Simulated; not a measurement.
# Charge states of Cs_i in CsBr

A Cs interstitial, placed in a void with 4 neighbours (Cs_i) in CsBr (Pm3̄m), in a supercell of 54 atoms. The total energies were computed with HSE06. Zero on the horizontal axis is the valence edge.

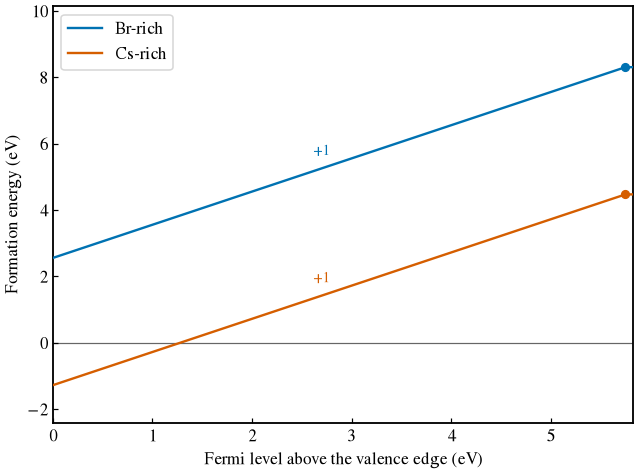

From the valence edge to the conduction edge the lowest charge state goes +1 → 0. The transition level is ε(+1/0) = 5.75 eV, counted from the valence edge. ε(+1/0) lies so close to a band edge that a cell of 54 atoms can't tell it from a shallow level. Going from Br-rich to Cs-rich conditions lowers all formation energies by 3.83 eV and leaves the transition levels where they are. Under Cs-rich conditions the energy falls below zero for some positions of the Fermi level, where the crystal would take up the defect by itself. Compounds other than the host aren't considered in these limits. Charge states from +1 to −1 were run. In charge state −1 carriers would sit in a band of the host, so it is left out. Only this site was run; in some charge states another one may be lower. Charged states carry corrections for the periodic images and the potential's zero, of up to 0.38 eV. The gap is 5.83 eV in HSE06.

Measured cost of this study's runs, whether or not they are used above, all on 8 threads of Arm Neoverse V1, shared host:

| run | level | formula | atoms | charge | k-mesh | cutoff | wall time |
| --- | --- | --- | --- | --- | --- | --- | --- |
| relaxation of atoms, from a saved state | HSE06 | Cs28Br27 | 55 | -1 | 1×1×1 | 420 eV | 11 min |
| relaxation of atoms, from a saved state | HSE06, spin-polarised | Cs28Br27 | 55 | 0 | 1×1×1 | 420 eV | 8.7 min |
| relaxation of atoms, from a saved state | HSE06 | Cs28Br27 | 55 | +1 | 1×1×1 | 420 eV | 2.3 min |
| SCF, from a saved state | HSE06 | Cs28Br27 | 55 | -1 | 1×1×1 | 420 eV | 9.5 min |
| SCF and fields at the nuclei, from a saved state | HSE06, spin-polarised | Cs28Br27 | 55 | 0 | 1×1×1 | 420 eV | 18 min |
| SCF, from a saved state | HSE06 | Cs28Br27 | 55 | +1 | 1×1×1 | 420 eV | 7 min |
| SCF and bands | HSE06 | CsBr | 2 | 0 | 3×3×3 | 420 eV | 17 min |
| place-levels (post-processing) | HSE06 | Cs28Br27 | 55 | 0 | – | – | 0.2 s |

Each time is that of one step. Some steps read the files of earlier runs, which need not all be listed here.
